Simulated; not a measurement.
# How BaTiO₃ refracts light

BaTiO₃, cubic, space group Pm3̄m (No. 221), with a = 4.006 Å. The response was computed with PBE, for independent particles, on a mesh of 6 × 6 × 6 k-points, with Gaussian lines of 0.17 eV full width. The curves follow from the dielectric function.

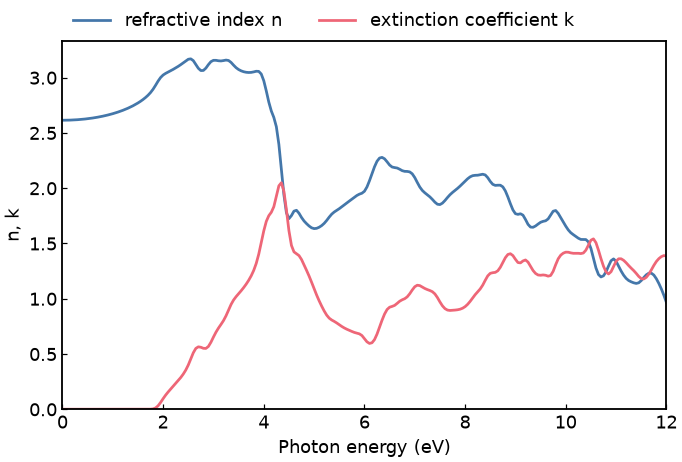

Far below the gap n is 2.61, and at 1 eV it has grown to 2.67. The smallest vertical gap on the mesh is 1.91 eV. k, which sets how fast the wave dies away, is largest at 4.3 eV (2.05).

Weak waves in the curves can still stem from the k-mesh. The attraction between electron and hole is left out; it would move strength to lower energies. Local fields are left out too. PBE as a rule gives too small a gap, so direct absorption probably starts at a higher energy in the real crystal. As a pure bulk crystal this form is stable only at raised temperature.

The run (SCF and optical response, PBE, BaTiO3, 5 atoms, k-mesh 6×6×6, cutoff 420 eV, dense mesh 6×6×6) took 9.5 s on 4 threads of Intel Xeon Platinum 8488C (Sapphire Rapids), shared host.
